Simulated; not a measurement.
# How the atoms sit in NaMgF₃

NaMgF₃, cubic, space group Pm3̄m (No. 221), with a = 3.908 Å. Cell and atoms were relaxed with PBEsol.

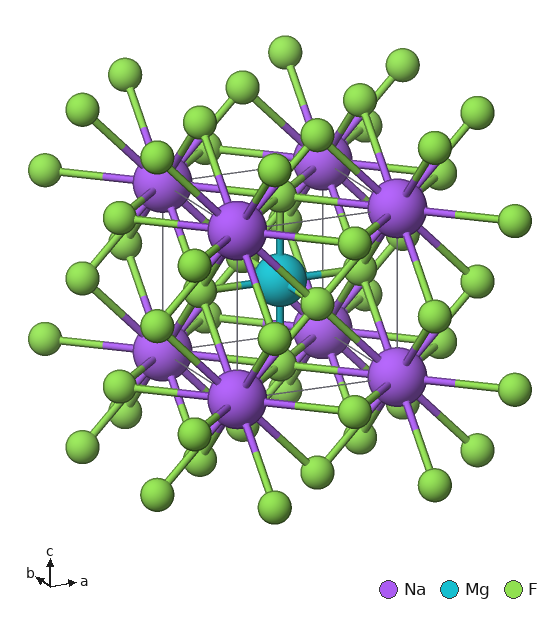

Thin lines mark the conventional cell. Atoms beyond the cell are drawn where they complete the neighbours of those inside.

## Exercises

1. How many F atoms surround each Na, and how are they arranged?
2. By how many F atoms is Mg surrounded, and in which shape?

## Answers

1. Twelve F, at the corners of a regular cuboctahedron, 2.76 Å away.
2. Six F, at the corners of a regular octahedron, 1.95 Å away.

Cost of the run (cell relaxation, PBEsol, NaMgF3, 5 atoms, k-mesh 6×6×6, cutoff 420 eV): 4.1 s of wall time on 4 threads of Intel Xeon Platinum 8488C (Sapphire Rapids), shared host.
